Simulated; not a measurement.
**Angle-resolved view of monolayer CeBrO**

Aim: the bands that angle-resolved photoemission would see on monolayer CeBrO, and the vacuum level.

Main program and level: unnamed code; DFT, PBEsol+U, plane-wave PAW, default files, scalar-relativistic, in the first sound run; inputs show where later runs differ.

In doubt: a part-filled 4f shell, where there is one, can sit in one of many states, so energies may not be the lowest and differences between runs may mislead; derivatives with an open 4f shell can jump between states, which bears on forces and vibrations.

## 1. Starting point

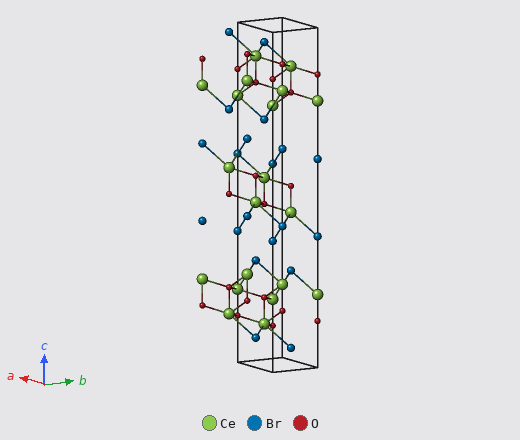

The starting structure, seen from a free direction (cerium green, bromine blue, oxygen red). 2×1×1 cells are drawn. This picture shows the conventional cell, with its axes. Bonds to atoms that aren't drawn are left out. Some periodic images of atoms are drawn too.

## 2. The crystal that the slab is cut from

The crystal itself, as given and without relaxation, is the reference for what the surface changes.

The input, input.yaml:

```yaml
crystal:
  lattice:
    - [1.9977440603, 1.153398071, 10.1232947067]
    - [-1.9977440603, 1.153398071, 10.1232947067]
    - [0.0, -2.306796142, 10.1232947067]
  atoms:
    - { symbol: Ce, position: [0.215075, 0.215075, 0.215075], spin: 1.0 }
    - { symbol: Ce, position: [0.784925, 0.784925, 0.784925], spin: 1.0 }
    - { symbol: Br, position: [0.386235, 0.386235, 0.386235] }
    - { symbol: Br, position: [0.613765, 0.613765, 0.613765] }
    - { symbol: O, position: [0.137331, 0.137331, 0.137331] }
    - { symbol: O, position: [0.862669, 0.862669, 0.862669] }
magnetization:
  spin_polarized: true
kpoints:
  mp_grid: { grid: [8, 8, 8] }
scf:
  occupations: { method: fermi_dirac, width: 0.05 }
  n_extra_bands: 4
hamiltonian:
  xc: pbesol
  pseudopotentials: { kind: paw }
  hubbard: [{ species: Ce, l: f, u_eff: 5 }]
output:
  forces: true
  stress: true
```

Launch:

```
$ dft run input.yaml --threads 4 --pin off --max-ram 12288MiB --backend cpu --events-out ev --progress --plain --runs-dir out
```

Numbers of over 12 decimals in the logs are rounded to 6 here.

The log of the run:

```text
Warning: the band count 29 (scf.n_extra_bands) hosts the net moment |M| = 2.0000 μB (N_el = 50) but caps the reachable moment at 2·n_bands − N_el = 8.0000 μB, below the 32 bands that the automatic rule leaves for it — a moment growing past the seed, or the majority channel's smearing tail, pins there with fewer empty majority states than that count leaves; raise or omit scf.n_extra_bands unless the cap is intended
basis.fft_grid_basis auto: the FFT boxes are laid along the combinations [[1, 0, -1], [0, 1, -1], [0, 0, 1]] of the cell's own vectors, 3.995, 3.995 and 10.383 Å long. The dense box has 27×27×72 points. Along the cell's own vectors, as sized, it would have 72×72×72, 7.11 times as many. Of the 12 symmetry operations that the crystal satisfies within crystal.symmetry.tolerance (time reversal apart; of a slab, those tha [...]
Ce: projections on atomic orbitals take those of the free atom [Kr 4d10] 4f1 5s2 5p6 5d1 6s2, of charge +0.00 (hamiltonian.pseudopotentials.projection_atoms); the dataset's partial waves leave at most 1.4e-5 of an orbital's norm unspanned inside its sphere
Br: projections on atomic orbitals take those of the free atom [Ar 3d10] 4s2 4p5, of charge +0.00 (hamiltonian.pseudopotentials.projection_atoms); the dataset's partial waves leave at most 2.8e-6 of an orbital's norm unspanned inside its sphere
O: projections on atomic orbitals take those of the free atom [He] 2s2 2p4, of charge +0.00 (hamiltonian.pseudopotentials.projection_atoms); the dataset's partial waves leave at most 1.9e-8 of an orbital's norm unspanned inside its sphere
scf.n_extra_bands = 4 over 25 filled bands (N_el = 50.0): the run solves 29 bands
Engine: dft, aarch64-unknown-linux-gnu
Pseudopotentials: kind: paw
Pseudopotential: Ce, paw, valence charge 12, recommended cutoff 420 eV (normal), Ce.paw
Pseudopotential: Br, paw, valence charge 7, recommended cutoff 420 eV (normal), Br.paw
Pseudopotential: O, paw, valence charge 6, recommended cutoff 420 eV (normal), O.paw
Functional definition: PBEsol
  exchange = pbesol_x
  correlation = pbesol_c
Crystal: 6 atoms, lattice volume = 139.956 Å³
Basis set: ecut = 420 eV, 2757 PW (Γ), FFT grids on a1−a3, a2−a3, a3, exchange–correlation on 54×54×144 points (8 copies of the dense FFT grid, shifted against one another)
Bands: 49, of which v1, the nominal top of the filled ones, is band 25 counted from 1 (24 counted from 0)
Symmetry: 12 space group operations
Space group: R-3m (ITA 166), of the structure as read, at distance tolerance 5.2e-5 Å
Magnetic group: BNS 166.97 (UNI 1327), of the structure as read, at distance tolerance 5.2e-5 Å
k-points: 65 of 512
Non-local potential: Ce, projectors of the file, l = 0: 3, l = 1: 2, l = 2: 2, l = 3: 3
Non-local potential: Br, projectors of the file, l = 0: 2, l = 1: 2, l = 2: 2
Non-local potential: O, projectors of the file, l = 0: 2, l = 1: 2, l = 2: 1
PAW form: soft (Blöchl's): semilocal exchange-correlation on the pseudo side does not see the compensation charge
PAW frozen core: Ce, regenerated for the run's functional, and the local potential with it (the file was generated under x = pbe(κ = 0.804, μ = 0.219515), c = pbe(β = 0.066725))
PAW frozen core: Br, regenerated for the run's functional, and the local potential with it (the file was generated under x = pbe(κ = 0.804, μ = 0.219515), c = pbe(β = 0.066725))
PAW frozen core: O, regenerated for the run's functional, and the local potential with it (the file was generated under x = pbe(κ = 0.804, μ = 0.219515), c = pbe(β = 0.066725))
PAW one-centre angular grid: Ce, 590 points (default); XC on 64 Gauss nodes
PAW one-centre angular grid: Br, 110 points (default); XC on 64 Gauss nodes
PAW one-centre angular grid: O, 110 points (default); XC on 64 Gauss nodes
Initial density: superposition of atomic densities (chi_scale 0.1, normalization cell, long waves kept (reshape's long-wave potential 0.55 eV rms))
Initial wavefunctions: pseudopotential atomic-orbital guess
Functional: x = pbesol(κ = 0.804, μ = 0.123457), c = pbesol(β = 0.046)
SCF iter   1: F=—  HF=-19577.816040 eV  |F-HF|=—  |Δ(HF+E_count)|=         —  Δρ=7.63e-2 (↑3.36e-2 ↓7.63e-2)  dr2=2.00e1  dr2_m=1.08e0  M=2.000 μB ∫|m|=2.039 μB  β_m=0.30  ethr=3.10e-3  ⟨swp⟩=6.0  Hψ=26184  notcnv=0  defer=411
preconditioner: auto → Kerker (q_TF=auto, 2.298 Å⁻¹)  [metal: Δε(μ)=0.003 eV  Ē_g=11.254 eV  σ=0.050 eV  W_gap=0.02  n_scr=30 (ndim 8)  ℏωp=20.4 eV  f_vac=0.028  D(μ)=2.23/eV (n_scr^D=4)]
spin=Collinear: Kerker preconditioning applied to the charge; magnetization (m = ρ↑ − ρ↓) channel mixes plain (no charge-response kernel on spin).
SCF iter   2: F=—  HF=-19576.148646 eV  |F-HF|=—  |Δ(HF+E_count)|=    1.67e0  Δρ=5.39e-2 (↑2.33e-2 ↓5.39e-2)  dr2=1.07e1  dr2_m=5.66e-1  M=2.000 μB ∫|m|=2.035 μB  β_m=0.63  ethr=3.10e-3  ⟨swp⟩=2.4  Hψ=10300  notcnv=0  defer=1
preconditioner: auto → Resta (q_TF=auto, 2.298 Å⁻¹)  ε∞=4.1  [insulator: Δε(μ)=0.663 eV  Ē_g=12.143 eV  σ=0.050 eV  W_gap=0.70  n_scr=30 (ndim 8)  ℏωp=21.3 eV  f_vac=0.023  D(μ)=0.22/eV (n_scr^D=0)  ε∞_Penn≈4.1]
spin=Collinear: Resta preconditioning applied to the charge; magnetization (m = ρ↑ − ρ↓) channel mixes plain (no charge-response kernel on spin).
SCF iter   3: F=—  HF=-19574.388971 eV  |F-HF|=—  |Δ(HF+E_count)|=    1.76e0  Δρ=4.52e-3 (↑4.52e-3 ↓4.49e-3)  dr2=1.00e0  dr2_m=2.08e-4  M=2.000 μB ∫|m|=2.011 μB  β_m=0.80  ethr=3.10e-3  ⟨swp⟩=3.6  Hψ=15959  notcnv=0
SCF iter   4: F=—  HF=-19574.186848 eV  |F-HF|=—  |Δ(HF+E_count)|=   2.02e-1  Δρ=5.84e-3 (↑5.42e-3 ↓5.84e-3)  dr2=1.43e-1  dr2_m=1.12e-3  M=2.000 μB ∫|m|=2.006 μB  β_m=0.80  ethr=2.01e-3  ⟨swp⟩=3.3  Hψ=10853  notcnv=0
SCF iter   5: F=—  HF=-19574.212775 eV  |F-HF|=—  |Δ(HF+E_count)|=   2.59e-2  Δρ=4.10e-3 (↑3.43e-3 ↓4.10e-3)  dr2=7.49e-2  dr2_m=2.46e-4  M=2.000 μB ∫|m|=2.030 μB  β_m=0.66  ethr=2.86e-4  ⟨swp⟩=2.5  Hψ=12943  notcnv=0
SCF iter   6: F=—  HF=-19574.204022 eV  |F-HF|=—  |Δ(HF+E_count)|=   8.75e-3  Δρ=1.04e-3 (↑1.04e-3 ↓8.29e-4)  dr2=5.82e-3  dr2_m=2.32e-4  M=2.000 μB ∫|m|=2.040 μB  β_m=0.79  ethr=1.50e-4  ⟨swp⟩=2.1  Hψ=11202  notcnv=0
SCF iter   7: F=—  HF=-19574.211889 eV  |F-HF|=—  |Δ(HF+E_count)|=   7.87e-3  Δρ=4.04e-4 (↑4.04e-4 ↓2.63e-4)  dr2=4.23e-4  dr2_m=9.91e-5  M=2.000 μB ∫|m|=2.068 μB  β_m=0.89  ethr=1.16e-5  ⟨swp⟩=2.1  Hψ=11359  notcnv=0  defer=1
SCF iter   8: F=—  HF=-19574.212884 eV  |F-HF|=—  |Δ(HF+E_count)|=   9.95e-4  Δρ=8.86e-5 (↑8.86e-5 ↓7.85e-5)  dr2=4.14e-5  dr2_m=2.11e-6  M=2.000 μB ∫|m|=2.077 μB  β_m=0.92  ethr=8.46e-7  ⟨swp⟩=2.0  Hψ=11045  notcnv=0
Bands: 29, of which v1, the nominal top of the filled ones, is band 25 counted from 1 (24 counted from 0)
Symmetry: 1 space group operations
k-points: 260 of 512 (time reversal used)
Initial density: handed on by an earlier stage of this run
SCF iter   1: F=—  HF=-19567.768459 eV  |F-HF|=—  |Δ(HF+E_count)|=         —  Δρ=2.47e-2 (↑2.47e-2 ↓1.32e-2)  dr2=2.00e0  dr2_m=3.41e-1  M=-0.077 μB ∫|m|=3.449 μB  ethr=2.00e-6  ⟨swp⟩=10.7  Hψ=123167  notcnv=0
iteration 1: the SCF starts in the orbital order of the open f shells that the search before it chose, by its bands or by converging an SCF in each of two, with that order's moments; the next order that was found lies 1 meV higher
preconditioner: auto → Resta (q_TF=auto, 2.298 Å⁻¹)  ε∞=4.3  [insulator: Δε(μ)=0.625 eV  Ē_g=11.148 eV  σ=0.050 eV  W_gap=0.82  n_scr=30 (ndim 8)  ℏωp=20.4 eV  f_vac=0.053  D(μ)=0.45/eV (n_scr^D=2)  ε∞_Penn≈4.3]
spin=Collinear: Resta preconditioning applied to the charge; magnetization (m = ρ↑ − ρ↓) channel mixes plain (no charge-response kernel on spin).
SCF iter   2: F=—  HF=-19579.895711 eV  |F-HF|=—  |Δ(HF+E_count)|=    1.21e1  Δρ=5.23e-2 (↑5.23e-2 ↓2.71e-2)  dr2=2.38e1  dr2_m=4.05e-1  M=1.986 μB ∫|m|=2.160 μB  β_m=0.30  ethr=2.00e-6  ⟨swp⟩=20.7  Hψ=174228  notcnv=10  defer=26
preconditioner: auto → Kerker (q_TF=auto, 2.298 Å⁻¹)  [metal: Δε(μ)=0.002 eV  Ē_g=10.854 eV  σ=0.050 eV  W_gap=0.01  n_scr=30 (ndim 8)  ℏωp=19.3 eV  f_vac=0.056  D(μ)=5.12/eV (n_scr^D=44)]
spin=Collinear: Kerker preconditioning applied to the charge; magnetization (m = ρ↑ − ρ↓) channel mixes plain (no charge-response kernel on spin).
[...]
SCF iter  13: F=—  HF=-19574.276068 eV  |F-HF|=—  |Δ(HF+E_count)|=   1.17e-4  Δρ=8.67e-5 (↑8.67e-5 ↓5.77e-5)  dr2=6.71e-5  dr2_m=1.82e-6  M=2.000 μB ∫|m|=2.148 μB  β_m=0.58  ethr=2.64e-7  ⟨swp⟩=2.9  Hψ=24861  notcnv=0  defer=288
SCF iter  14: F=—  HF=-19574.276149 eV  |F-HF|=—  |Δ(HF+E_count)|=   8.08e-5  Δρ=8.90e-5 (↑8.90e-5 ↓7.67e-5)  dr2=3.75e-5  dr2_m=9.38e-7  M=2.000 μB ∫|m|=2.147 μB  β_m=0.49  ethr=1.34e-7  ⟨swp⟩=3.2  Hψ=30669  notcnv=0  defer=264
SCF iter  15: F=—  HF=-19574.276176 eV  |F-HF|=—  |Δ(HF+E_count)|=   2.71e-5  Δρ=3.02e-5 (↑3.02e-5 ↓1.57e-5)  dr2=2.30e-6  dr2_m=3.30e-7  M=2.000 μB ∫|m|=2.147 μB  β_m=0.86  ethr=7.49e-8  ⟨swp⟩=3.0  Hψ=28638  notcnv=0  defer=256
SCF iter  16: F=—  HF=-19574.276183 eV  |F-HF|=—  |Δ(HF+E_count)|=   6.97e-6  Δρ=1.20e-5 (↑1.20e-5 ↓9.02e-6)  dr2=1.02e-6  dr2_m=1.07e-8  M=2.000 μB ∫|m|=2.147 μB  β_m=0.93  ethr=4.61e-9  ⟨swp⟩=3.7  Hψ=31765  notcnv=0  defer=248
SCF iter  17: F=—  HF=-19574.276184 eV  |F-HF|=—  |Δ(HF+E_count)|=   1.41e-6  Δρ=4.72e-6 (↑4.72e-6 ↓3.48e-6)  dr2=1.99e-7  dr2_m=3.84e-9  M=2.000 μB ∫|m|=2.147 μB  β_m=0.96  ethr=2.03e-9  ⟨swp⟩=3.1  Hψ=28839  notcnv=0  defer=236
iter 18 met the thresholds in force, and the SCF goes on: an eigenvalue changes by 0.16 meV, over its tolerance of 0.06 meV (output.eigenvalues, Limitations)
SCF iter  18: F=-19574.276185 eV  HF=-19574.276184 eV  |F-HF|=2.59e-8  |Δ(HF+E_count)|=   4.30e-7  Δρ=1.84e-6 (↑1.84e-6 ↓1.44e-6)  dr2=2.86e-8  dr2_m=4.64e-10  M=2.000 μB ∫|m|=2.147 μB  β_m=0.98  ethr=2.00e-10  ⟨swp⟩=19.6  Hψ=135458  notcnv=0
SCF iter  19: F=-19574.276185 eV  HF=-19574.276185 eV  |F-HF|=1.05e-9  |Δ(HF+E_count)|=         —  Δρ=5.98e-7 (↑5.98e-7 ↓4.93e-7)  dr2=6.14e-9  dr2_m=4.35e-11  M=2.000 μB ∫|m|=2.147 μB  β_m=0.98  ethr=5.72e-11  ⟨swp⟩=3.1  Hψ=57913  notcnv=0
Mixer restart at iter 19: flushing history
SCF iter  20: F=-19574.276185 eV  HF=-19574.276185 eV  |F-HF|=1.26e-9  |Δ(HF+E_count)|=   2.16e-9  Δρ=4.18e-7 (↑3.71e-7 ↓4.18e-7)  dr2=3.34e-9  dr2_m=8.30e-12  M=2.000 μB ∫|m|=2.147 μB  ethr=1.23e-11  ⟨swp⟩=2.0  Hψ=46062  notcnv=0
SCF 1 converged in 20 iterations: F = -19574.276185 eV  dr2 = 3.34e-9
  greatest PAW one-centre occupation: 0.982 electrons in one spin orbital (limit 2), on the Ce atom at site 1 (counted from 0), in its partial waves of l = 0
SCF converged after 28 iterations (8 of them in the search for the orbital order of the open f shells)
an eigenvalue changed by more than its tolerance at an iteration that met the thresholds in force, so the SCF went on 1 time: the last check found none over its tolerance
Magnetization: 2.0000 μB (26.0000 up, 24.0000 down)
Absolute magnetization: 2.1098 μB (∫|ρ↑−ρ↓|, with the PAW one-centre terms)
Spin contamination: 0.0018 ħ² per cell (⟨S²⟩ above its minimum at these occupations)
Per-site moments (μB) at R_I (Å): [(0.921819, 0.973944), (0.921819, 0.973944), (-0.0054853, 1.255318), (-0.00548531, 1.255318), (-0.012901, 0.973944), (-0.012901, 0.973944)]
Free energy (F): -19574.276185 eV
Harris-Foulkes:  -19574.276185 eV  (|F-HF|=1.26e-9)
Internal energy: -19574.276185 eV  (E = F + TS)
E sigma→0 (E₀):  -19574.276185 eV
Fermi energy:    8.318212 eV
--- Per-component energies (eV) ---
  E_band       = -148.333795
  E_kinetic    = 1357.284254
  E_local      = -3695.021127  (includes V_loc(G=0)·N_el)
  E_nonlocal   = 165.518123
  E_hartree    = 1473.140314
  E_xc         = -1113.093350
  E_vxc        = -889.971916  (∫ρ·V_xc dr)
  E_hubbard    = 0.786679  (on-site DFT+U / exact-exchange correction)
  E_vhub       = -4.117172  (the Hubbard potential's part of the band-sum identity)
  E_paw        = -15491.301966  (= ΣΔE_a)
  E_vpaw       = -28.308575  (= ΣTr[D̂ρ^β])
  E_aug_tail   = 0.004843  (compensation charges beyond the density's cutoff)
  E_ewald      = -2272.301661
  E_core_change = 0.707708  (= ΣΔE_core)
  E_smearing   = -0.000000  (= −TS)
  E_closure    = 0.000000  (closes the sum)
  Σ components = -19574.276185   (vs F -19574.276185, Δ=0.00e0)
--- Forces (eV/Å), atoms counted from 1 ---
  atom   1  Ce     0.00001151     0.00026852     0.60694601
  atom   2  Ce     0.00007702     0.00033430    -0.60694439
  atom   3  Br     0.00000187    -0.00000261     0.09317332
  atom   4  Br    -0.00000316    -0.00000723    -0.09317323
  atom   5  O     -0.00005668    -0.00030917     0.14666380
  atom   6  O     -0.00003033    -0.00028216    -0.14666417
  max |Σ_I F_I| component: 1.65e-6 eV/Å
--- Stress (GPa, compression-positive) ---
        1.646137       0.000020      -0.000100
        0.000036       1.646082      -0.000100
       -0.000100      -0.000099       1.401362
  P = ⅓ Tr σ = 1.5645 GPa (15.645 kbar)
--- Band table (eV; the first three rows and the last of 520) ---
  k-point 0 ↑: bands = [... 21 lower, 6.1064, 6.1275, 6.1275, 6.3103, 7.2709, 10.4066, 10.9434, 11.0833]
  k-point 1 ↑: bands = [... 21 lower, 5.8347, 5.9808, 6.0687, 6.3579, 7.2200, 10.4872, 10.8555, 11.1639]
  k-point 2 ↑: bands = [... 21 lower, 5.7356, 5.7553, 5.9244, 6.4253, 7.0605, 10.4290, 10.8036, 11.3014]
  k-point 259 ↓: bands = [... 21 lower, 6.0315, 6.2198, 6.2198, 10.4905, 11.1688, 11.3520, 11.3521, 11.8300]
Occupation matrices written to <dir>
```

Run time: 6.2 min. Hardware: 4 threads of Arm Neoverse V1, shared host; peak memory 2.3 GiB.

This step gave:

```yaml
free_energy: -19574.2762 eV
fermi_energy: 8.318 eV
magnetization: 2.000 μB
absolute_magnetization: 2.110 μB
site_moments: 0.9218, 0.9218, -0.005485, -0.005485, -0.01290, -0.01290 μB
symmetry_operations: 1
pressure: 1.565 GPa
gap_on_the_k_mesh: 2.146 eV
```

This run is spin-polarised, with a net moment of 2.00 μB a cell.

(Continued in part 2 of 5.)

[Logs are printed without paths, hosts, clocks, repeated set-up lines and the standing remarks that a program may print on its own settings, such as how far it seeks lower states.]

[Hosts, paths, dates, database ids (printed as entryN), source tags and the programs' standing remarks are cut or masked in the printed files.]

[Maps of the electrostatic potential energy from the program leave out the sawtooth potential of an applied field or a dipole correction, so their vacuum need not be flat; work functions include it.]
